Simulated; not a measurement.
**Molecular dynamics of C$_{9}$H$_{14}$N (charge +1) (part 1 of 2)**

System: C$_{9}$H$_{14}$N (N-butylpyridinium), charge +1.
Method: RKS BLYP-d4/6-31G*.

The geometry comes from this level: PBE-D4/def2-SVP. Figures and captions count atoms from 1; the log counts them from 0 in places.

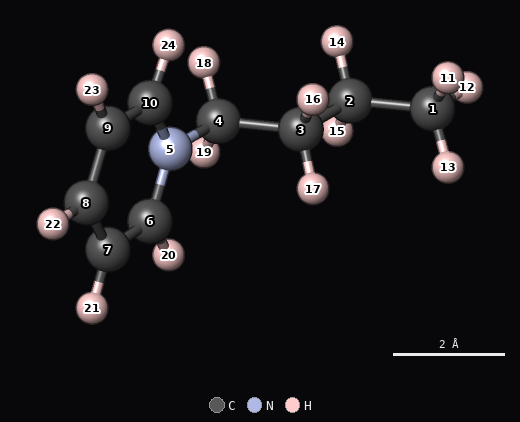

The input geometry (ball-and-stick view, seen at a tilt; atoms are numbered from 1 in the order of the input). Bond lengths as drawn: C–C 1.39 to 1.53 Å, C–H 1.10 to 1.11 Å and C–N 1.36 to 1.49 Å.

### Input file
```yaml
crystal:
  periodic: [false, false, false]
  atoms:
    - {symbol: C, position_ang: [-3.694214, 0.651978, 0.719666]}
    - {symbol: C, position_ang: [-2.729432, -0.232806, -0.070872]}
    - {symbol: C, position_ang: [-1.260123, 0.135070, 0.171033]}
    - {symbol: C, position_ang: [-0.309243, -0.758559, -0.629669]}
    - {symbol: N, position_ang: [1.117597, -0.407505, -0.396655]}
    - {symbol: C, position_ang: [1.711376, 0.539248, -1.171353]}
    - {symbol: C, position_ang: [3.024655, 0.936057, -0.931074]}
    - {symbol: C, position_ang: [3.736839, 0.349980, 0.127232]}
    - {symbol: C, position_ang: [3.106113, -0.623993, 0.917364]}
    - {symbol: C, position_ang: [1.790986, -0.984628, 0.634178]}
    - {symbol: H, position_ang: [-3.520852, 0.567568, 1.812073]}
    - {symbol: H, position_ang: [-4.745255, 0.362713, 0.525737]}
    - {symbol: H, position_ang: [-3.585486, 1.720596, 0.442625]}
    - {symbol: H, position_ang: [-2.888339, -1.300217, 0.198454]}
    - {symbol: H, position_ang: [-2.951451, -0.156846, -1.158116]}
    - {symbol: H, position_ang: [-1.020070, 0.048417, 1.253821]}
    - {symbol: H, position_ang: [-1.084006, 1.198153, -0.105347]}
    - {symbol: H, position_ang: [-0.431752, -1.825105, -0.357337]}
    - {symbol: H, position_ang: [-0.493415, -0.671310, -1.718294]}
    - {symbol: H, position_ang: [1.100898, 0.958208, -1.984052]}
    - {symbol: H, position_ang: [3.479962, 1.699303, -1.577899]}
    - {symbol: H, position_ang: [4.776548, 0.646540, 0.331677]}
    - {symbol: H, position_ang: [3.626789, -1.112257, 1.753262]}
    - {symbol: H, position_ang: [1.241863, -1.740606, 1.213535]}
basis:
  gaussian: {orbitals: "6-31G*"}
total_charge: 1
hamiltonian: {xc: {name: BLYP}, dispersion: d4}
md: {timestep: 0.5 fs, n_steps: 12, ensemble: nvt_langevin, temperature: 500, initial_velocities: maxwell_boltzmann, friction: 0.01, seed: 695}
scf: {omitted_lower_state_checks: [starts]}
```

Run on 4 threads of Arm Neoverse V1, 23 GiB of memory available, shared host.

Launch command:
```bash
dft run in.yaml --threads 4 --pin off --events-out ev --progress --plain --max-ram 9574MiB
```

### What the program printed
```
Functional definition: BLYP
  name "BLYP"
  cite "Becke, Phys. Rev. A 38, 3098 (1988) doi:10.1103/PhysRevA.38.3098"
  cite "Lee, Yang & Parr, Phys. Rev. B 37, 785 (1988) doi:10.1103/PhysRevB.37.785"
  parameter beta = 0.0042
  parameter a = 0.04918
  parameter b = 0.132
  parameter c = 0.2533
  parameter d = 0.349
  exchange = b88_x(beta = beta)
  correlation = lyp_c(a = a, b = b, c = c, d = d)
these checks for a lower state are left out or cut short: starts
2279 factors; their error is unknown
mean field evaluation 1: about -11017.0127 eV, gradient 9.5e1 eV
mean field evaluation 2: about -10989.8166 eV, gradient 1.4e2 eV
mean field evaluation 4: about -11039.5676 eV, gradient 1.5e1 eV
mean field evaluation 8: about -11040.0735 eV, gradient 1.4e-1 eV
mean field evaluation 16: about -11039.8786 eV, gradient 2.2e-3 eV
mean field -11039.87863742 eV, -405.7080568265 hartree, gradient 3.4e-5 eV, S^2 0.000000; 0 other end points of the search recorded, 0 dependent functions left out
the calculation of the forces begins
reference -11039.87900944 eV, -405.7080704981 hartree; 37, 37 occupied and 141, 141 virtual orbitals, 2279 factors
md step     0: t =     0.00 fs  T =   479.2 K  F+E_penalty+E_count = -11041.12394939 eV  E_kin = 1.486490 eV  (32 SCF iters)
these checks for a lower state are left out or cut short: starts, cluster_reference, orbital_swaps, neighbouring_geometries, increment
2279 factors; their error is unknown
mean field -11039.85507455 eV, -405.7071909070 hartree, gradient 9.3e-6 eV, S^2 0.000000; 0 other end points of the search recorded, 0 dependent functions left out
[... from here on the field's lines of each further geometry are left out, up to the last ...]
md step     1: t =     0.50 fs  T =   471.3 K  F+E_penalty+E_count = -11041.10029262 eV  E_kin = 1.461974 eV  (34 SCF iters, 3 dispersion substeps)
md step     2: t =     1.00 fs  T =   432.6 K  F+E_penalty+E_count = -11041.02201053 eV  E_kin = 1.341976 eV  (34 SCF iters, 3 dispersion substeps)
md step     3: t =     1.50 fs  T =   405.8 K  F+E_penalty+E_count = -11040.90406488 eV  E_kin = 1.259040 eV  (34 SCF iters, 3 dispersion substeps)
md step     4: t =     2.00 fs  T =   360.1 K  F+E_penalty+E_count = -11040.76680128 eV  E_kin = 1.116973 eV  (34 SCF iters, 3 dispersion substeps)
md step     5: t =     2.50 fs  T =   318.7 K  F+E_penalty+E_count = -11040.63018955 eV  E_kin = 0.988699 eV  (34 SCF iters, 3 dispersion substeps)
md step     6: t =     3.00 fs  T =   278.9 K  F+E_penalty+E_count = -11040.50889396 eV  E_kin = 0.865162 eV  (34 SCF iters, 3 dispersion substeps)
md step     7: t =     3.50 fs  T =   253.9 K  F+E_penalty+E_count = -11040.40913998 eV  E_kin = 0.787646 eV  (35 SCF iters, 3 dispersion substeps)
md step     8: t =     4.00 fs  T =   221.5 K  F+E_penalty+E_count = -11040.33045661 eV  E_kin = 0.687057 eV  (35 SCF iters, 3 dispersion substeps)
md step     9: t =     4.50 fs  T =   213.1 K  F+E_penalty+E_count = -11040.27415079 eV  E_kin = 0.661055 eV  (35 SCF iters, 3 dispersion substeps)
md step    10: t =     5.00 fs  T =   192.7 K  F+E_penalty+E_count = -11040.23309426 eV  E_kin = 0.597735 eV  (35 SCF iters, 3 dispersion substeps)
md step    11: t =     5.50 fs  T =   174.5 K  F+E_penalty+E_count = -11040.19700823 eV  E_kin = 0.541373 eV  (35 SCF iters, 3 dispersion substeps)
the calculation of the forces begins
reference -11038.91954076 eV, -405.6728106746 hartree; 37, 37 occupied and 141, 141 virtual orbitals, 2279 factors
these checks for a lower state are left out or cut short: starts
2279 factors; their error is unknown
mean field -11038.91916249 eV, -405.6727967732 hartree, gradient 8.0e-6 eV, S^2 0.000000; 0 other end points of the search recorded, 0 dependent functions left out
the calculation of the forces begins
reference -11038.91954076 eV, -405.6728106746 hartree; 37, 37 occupied and 141, 141 virtual orbitals, 2279 factors
md step    12: t =     6.00 fs  T =   171.1 K  F+E_penalty+E_count = -11040.16368576 eV  E_kin = 0.530804 eV  (36 SCF iters, 3 dispersion substeps)
```

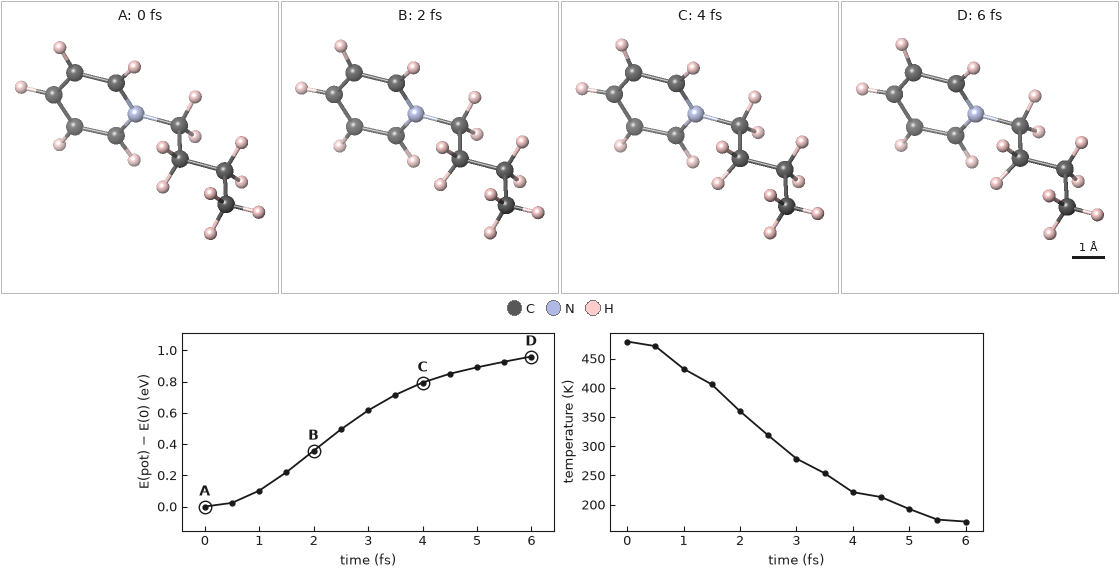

Frames of the molecular dynamics (ball-and-stick, seen at an oblique angle) above the curves, on which the letters mark them. The trajectory kept here has 13 frames over 6 fs. The temperature starts at 479 K, ranges from 171 to 479 K and averages 215 K over the second half. The potential energy ends 0.960 eV above its first value. After an unweighted best fit of the last frame on the first, the root-mean-square displacement is 0.10 Å, and H17 has moved furthest (0.25 Å).

```
Total energy: -11040.16406404 eV, -405.7185460614 hartree
Atom 0 at    -3.771778     0.703249     0.713307 Å, force     2.109728    -1.242089     0.953643 eV/Å
Atom 1 at    -2.697529    -0.288800    -0.083066 Å, force    -1.975088     2.170055     0.711570 eV/Å
Atom 2 at    -1.248056     0.103175     0.160334 Å, force     0.642909     1.075073     1.909329 eV/Å
Atom 3 at    -0.326286    -0.756145    -0.657977 Å, force     0.740330    -1.745912    -0.274998 eV/Å
Atom 4 at     1.119100    -0.398542    -0.395135 Å, force    -0.393698    -0.296952     0.069278 eV/Å
Atom 5 at     1.719306     0.546662    -1.152132 Å, force     0.152400     0.940629    -0.370294 eV/Å
Atom 6 at     3.022462     0.955347    -0.925664 Å, force    -0.567888    -1.181175     0.958883 eV/Å
Atom 7 at     3.724495     0.322079     0.148312 Å, force     0.938898     2.503435    -2.141455 eV/Å
Atom 8 at     3.148360    -0.606266     0.927229 Å, force    -2.935235    -2.446590     0.353442 eV/Å
Atom 9 at     1.780297    -0.968385     0.630022 Å, force     1.250527    -0.282617     0.936472 eV/Å
Atom 10 at    -3.519818     0.644693     1.808875 Å, force     0.087073     0.001627    -0.514368 eV/Å
Atom 11 at    -4.836272     0.444227     0.714200 Å, force    -0.017954    -0.179928    -0.826683 eV/Å
Atom 12 at    -3.566846     1.731106     0.435173 Å, force    -0.286486     0.505807    -0.377522 eV/Å
Atom 13 at    -2.920042    -1.307097     0.274796 Å, force     0.241528    -0.107653    -0.508964 eV/Å
Atom 14 at    -2.831083    -0.119046    -1.161292 Å, force    -0.602828    -0.630401    -0.152708 eV/Å
Atom 15 at    -0.988870     0.004252     1.237373 Å, force    -0.081459    -0.797090     0.028758 eV/Å
Atom 16 at    -0.930051     1.190713     0.133851 Å, force    -0.893890    -0.427810    -1.094983 eV/Å
Atom 17 at    -0.391502    -1.837959    -0.408716 Å, force    -0.113180     0.306281     0.517194 eV/Å
Atom 18 at    -0.511123    -0.856374    -1.747199 Å, force     0.174652     1.020843     0.069532 eV/Å
Atom 19 at     1.085274     1.052405    -1.863566 Å, force    -0.230101    -0.061305    -0.503133 eV/Å
Atom 20 at     3.425594     1.700157    -1.583262 Å, force     0.530097     0.479046    -0.151936 eV/Å
Atom 21 at     4.722163     0.677942     0.305353 Å, force     0.891127    -0.055028     0.291805 eV/Å
Atom 22 at     3.663178    -1.238993     1.643116 Å, force     0.179755     0.302063     0.428507 eV/Å
Atom 23 at     1.231617    -1.703231     1.238371 Å, force     0.158783     0.149691    -0.311369 eV/Å
Dipole moment:     0.917801    -0.130783    -0.103061 e Å
Checks for a lower state left out: starts
```

### Trajectory as extended XYZ (Å, eV, eV/Å), 13 frames, from step=0 to step=12
```
24
Properties=species:S:1:pos:R:3:forces:R:3 step=0 time_fs=0.0 energy=-11041.12395 temperature=479.2
C    -3.6942    0.6520    0.7197   -0.3078   0.2998   0.2672
C    -2.7294   -0.2328   -0.0709   -0.1481  -0.4504  -0.3730
C    -1.2601    0.1351    0.1710    0.2033   0.4432   0.3652
C    -0.3092   -0.7586   -0.6297   -0.3747  -0.4798  -0.3895
N     1.1176   -0.4075   -0.3967    0.1036   0.0188   0.0114
C     1.7114    0.5392   -1.1714   -0.0532   0.3303  -0.4071
C     3.0247    0.9361   -0.9311    0.1197   0.2320  -0.1966
C     3.7368    0.3500    0.1272    0.3262   0.0860   0.0579
C     3.1061   -0.6240    0.9174    0.1400  -0.1495   0.2547
C     1.7910   -0.9846    0.6342   -0.0176  -0.3475   0.3959
H    -3.5209    0.5676    1.8121   -0.0221   0.0107  -0.1796
H    -4.7453    0.3627    0.5257    0.1853   0.0376   0.0227
H    -3.5855    1.7206    0.4426   -0.0116  -0.1759   0.0423
H    -2.8883   -1.3002    0.1985    0.0219   0.1762  -0.0313
H    -2.9515   -0.1568   -1.1581    0.0315   0.0006   0.1775
H    -1.0201    0.0484    1.2538   -0.0377   0.0135  -0.1902
H    -1.0840    1.1982   -0.1053   -0.0262  -0.1869   0.0465
H    -0.4318   -1.8251   -0.3573    0.0376   0.2167  -0.0567
H    -0.4934   -0.6713   -1.7183    0.0499  -0.0189   0.2208
H     1.1009    0.9582   -1.9841    0.1561  -0.1309   0.2399
H     3.4800    1.6993   -1.5779   -0.1180  -0.1935   0.1593
H     4.7765    0.6465    0.3317   -0.2616  -0.0723  -0.0494
H     3.6268   -1.1123    1.7533   -0.1343   0.1193  -0.2109
H     1.2419   -1.7406    1.2135    0.1377   0.2208  -0.1770
24
Properties=species:S:1:pos:R:3:forces:R:3 step=1 time_fs=0.5 energy=-11041.10029 temperature=471.3
C    -3.7011    0.6571    0.7203   -0.0134   0.0540  -0.0167
C    -2.7261   -0.2366   -0.0734   -0.4054  -0.4822   0.0734
C    -1.2591    0.1337    0.1695    0.2234   0.0929   0.7779
C    -0.3110   -0.7588   -0.6324   -0.2490  -0.3540  -0.4193
N     1.1187   -0.4073   -0.3967   -0.0514  -0.0372  -0.0049
C     1.7107    0.5383   -1.1702    0.0281   0.5379  -0.5211
C     3.0250    0.9365   -0.9302    0.1294   0.4624  -0.4590
C     3.7341    0.3456    0.1300    0.5835   0.4571  -0.2009
C     3.1128   -0.6211    0.9173   -0.4010  -0.5364   0.2976
C     1.7886   -0.9839    0.6331    0.4493  -0.1017   0.3581
H    -3.5259    0.5729    1.8021    0.0845  -0.0003   0.1386
H    -4.7516    0.3676    0.5480    0.0957   0.0193  -0.1206
H    -3.5794    1.7181    0.4408   -0.0664  -0.0209  -0.0009
H    -2.8970   -1.3102    0.2094    0.1257   0.4719  -0.1848
H    -2.9361   -0.1515   -1.1542   -0.0822  -0.0558  -0.0338
H    -1.0177    0.0529    1.2584   -0.0669  -0.1080  -0.3309
H    -1.0689    1.1883   -0.0757   -0.0553   0.1945  -0.2038
H    -0.4262   -1.8182   -0.3672   -0.0143  -0.0580   0.1051
H    -0.4975   -0.6956   -1.7223    0.0819   0.1280   0.2114
H     1.0957    0.9712   -1.9761    0.2056  -0.2096   0.2887
H     3.4780    1.7118   -1.5898   -0.2583  -0.5250   0.4773
H     4.7712    0.6514    0.3310   -0.2242  -0.1009  -0.0298
H     3.6323   -1.1265    1.7421   -0.1039   0.1602  -0.1540
H     1.2455   -1.7305    1.2137   -0.0154   0.0119  -0.0473
24
Properties=species:S:1:pos:R:3:forces:R:3 step=2 time_fs=1.0 energy=-11041.02201 temperature=432.6
C    -3.7078    0.6624    0.7209    0.2397  -0.2296  -0.2628
C    -2.7227   -0.2411   -0.0761   -0.6443  -0.4598   0.5215
C    -1.2580    0.1322    0.1680    0.2290  -0.2463   1.1450
C    -0.3128   -0.7591   -0.6350   -0.1138  -0.2152  -0.4698
N     1.1193   -0.4068   -0.3970   -0.1734  -0.0938  -0.0017
C     1.7101    0.5376   -1.1692    0.1287   0.7014  -0.5868
C     3.0254    0.9371   -0.9293    0.1035   0.6201  -0.6540
C     3.7318    0.3412    0.1328    0.8280   0.8526  -0.4800
C     3.1189   -0.6179    0.9173   -0.9246  -0.9250   0.3479
C     1.7863   -0.9832    0.6323    0.8752   0.1630   0.2724
H    -3.5319    0.5786    1.7935    0.1946  -0.0153   0.4313
H    -4.7581    0.3723    0.5696    0.0185   0.0062  -0.2565
H    -3.5741    1.7149    0.4400   -0.1097   0.1683  -0.0607
H    -2.9050   -1.3194    0.2203    0.2213   0.7152  -0.3285
H    -2.9208   -0.1466   -1.1503   -0.1958  -0.1094  -0.2574
H    -1.0155    0.0564    1.2625   -0.0922  -0.2288  -0.4474
H    -1.0538    1.1786   -0.0471   -0.0784   0.5643  -0.4302
H    -0.4205   -1.8117   -0.3773   -0.0652  -0.3416   0.2689
H    -0.5000   -0.7189   -1.7262    0.1013   0.2705   0.2043
H     1.0921    0.9816   -1.9682    0.2224  -0.2576   0.2937
H     3.4750    1.7227   -1.6004   -0.3514  -0.7841   0.7330
H     4.7660    0.6574    0.3303   -0.1866  -0.1359  -0.0084
H     3.6359   -1.1407    1.7301   -0.0534   0.1898  -0.0748
H     1.2485   -1.7206    1.2130   -0.1732  -0.2087   0.1010
24
Properties=species:S:1:pos:R:3:forces:R:3 step=3 time_fs=1.5 energy=-11040.90407 temperature=405.8
C    -3.7144    0.6680    0.7209    0.4636  -0.5407  -0.4238
C    -2.7192   -0.2461   -0.0786   -0.8711  -0.3954   0.9165
C    -1.2570    0.1303    0.1665    0.2398  -0.4956   1.4574
C    -0.3146   -0.7592   -0.6375    0.0251  -0.0732  -0.5116
N     1.1196   -0.4061   -0.3972   -0.2659  -0.1470   0.0105
C     1.7098    0.5377   -1.1682    0.2183   0.8188  -0.6141
C     3.0258    0.9378   -0.9286    0.0540   0.7083  -0.7755
C     3.7300    0.3372    0.1357    1.0115   1.2328  -0.7788
C     3.1245   -0.6145    0.9176   -1.4032  -1.3114   0.4196
C     1.7842   -0.9824    0.6316    1.2430   0.4145   0.1731
H    -3.5361    0.5854    1.7868    0.2857  -0.0305   0.6515
H    -4.7647    0.3772    0.5900   -0.0428  -0.0045  -0.3749
H    -3.5698    1.7116    0.4399   -0.1387   0.3838  -0.1374
H    -2.9119   -1.3275    0.2314    0.3063   0.9125  -0.4600
H    -2.9062   -0.1428   -1.1473   -0.3004  -0.1612  -0.4546
H    -1.0142    0.0602    1.2661   -0.1089  -0.3519  -0.5432
H    -1.0373    1.1706   -0.0205   -0.1137   0.8571  -0.6199
H    -0.4149   -1.8053   -0.3878   -0.1118  -0.6365   0.4350
H    -0.5018   -0.7417   -1.7293    0.1118   0.4133   0.1783
H     1.0891    0.9906   -1.9595    0.2187  -0.2810   0.2658
H     3.4712    1.7312   -1.6089   -0.3972  -0.9632   0.9188
H     4.7601    0.6631    0.3278   -0.1057  -0.1601   0.0278
H     3.6381   -1.1551    1.7184   -0.0025   0.2220  -0.0020
H     1.2507   -1.7116    1.2123   -0.3156  -0.4108   0.2414
```

Time and hardware: the run behind this (24 atoms in its input) took 50 s of wall time on 4 threads of Arm Neoverse V1. The machine was shared, so the time is rough. The program was a development build.
